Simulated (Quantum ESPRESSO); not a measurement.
# How the atoms of GaN vibrate

GaN (space group P6₃mc, No. 186). Drawn are three of the zone-centre modes. The arrows give direction and relative size of each atom's displacement. Modes computed with LDA in Quantum ESPRESSO (a plane-wave cutoff of 680 eV and 9 × 9 × 6 k-points).

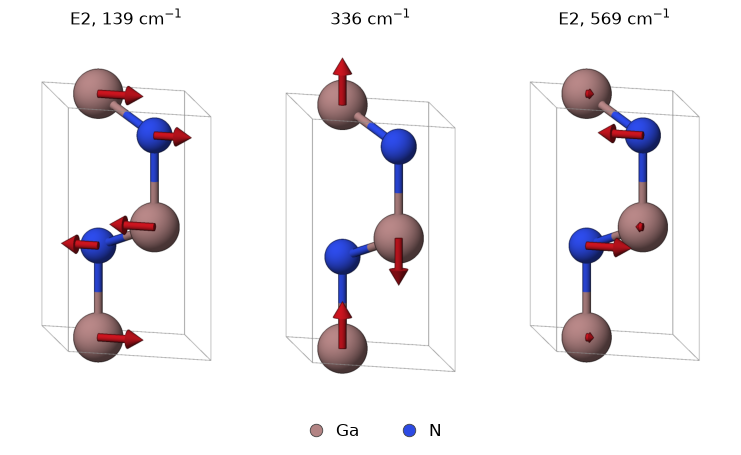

The E2 mode at 139 cm⁻¹ is twofold, so the motion can also point elsewhere; in it Ga has 88 % of the kinetic energy. It absorbs no infrared light. The mode at 336 cm⁻¹: Ga has 100 % of the kinetic energy. It absorbs no infrared light. The E2 mode at 569 cm⁻¹ is twofold, so the motion can also point elsewhere; in it N has 88 % of the kinetic energy. It absorbs no infrared light.

Wall times in the study that this comes from, which may hold more runs than are used here (LDA, GaN, 4 atoms, k-mesh 9×9×6, cutoff 50 Ry), on shared hosts:

| program | run | hardware | wall time |
| --- | --- | --- | --- |
| Quantum ESPRESSO's pw.x | SCF | 4 MPI ranks of Arm Neoverse V1 | 18 s |
| Quantum ESPRESSO's ph.x | phonons by linear response | 4 MPI ranks of Arm Neoverse V1 | 15 min |
| Quantum ESPRESSO's dynmat.x | zone-centre modes, IR and Raman | 1 thread of Arm Neoverse V1 | 0.45 s |

Each time is that of one step. Some steps read the files of earlier runs, which need not all be listed here.

[This study's Quantum ESPRESSO runs used version 7.5.]
